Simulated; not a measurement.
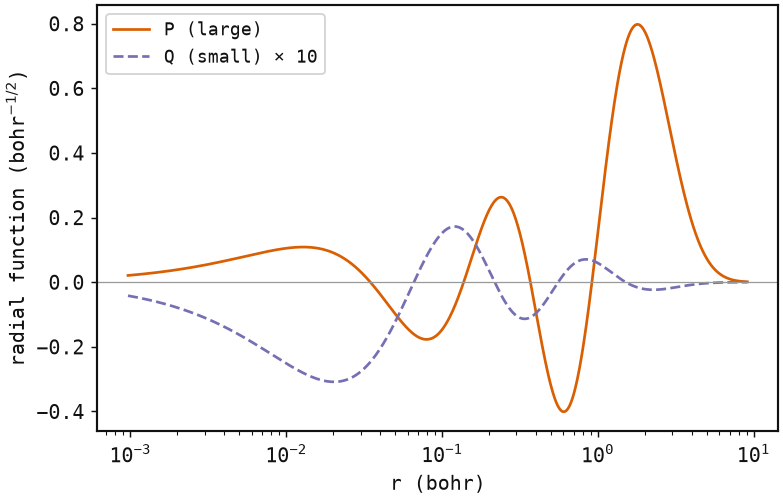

System: the neutral tellurium atom, configuration [Kr] 4d10 5s2 5p4 (5p1/2: 2, 5p3/2: 2). Level of theory: Dirac Kohn-Sham, PBEsol, spin-unpolarised, spherical densities, point nucleus. Computed with the in-house radial solver.

The plot shows the large and small radial components of one occupied spinor.

Question: Which spinor (n, l, j) is it?

Answer: It is 5s1/2. The spinor has κ = −1: the large component has l = 0 and 4 radial nodes (r = 0.0346, 0.137, 0.368 and 0.914 bohr), the small one has l = 1. The small component carries 0.010 % of the norm; ⟨r⟩ = 2.09 bohr and the eigenvalue is −15.0 eV. The nodes of P give n − l − 1 and its extent picks the shell; Q has as many nodes as P for κ < 0 and one more for κ > 0.

The run behind this took 0.15 s of wall time on one thread (processor not recorded).
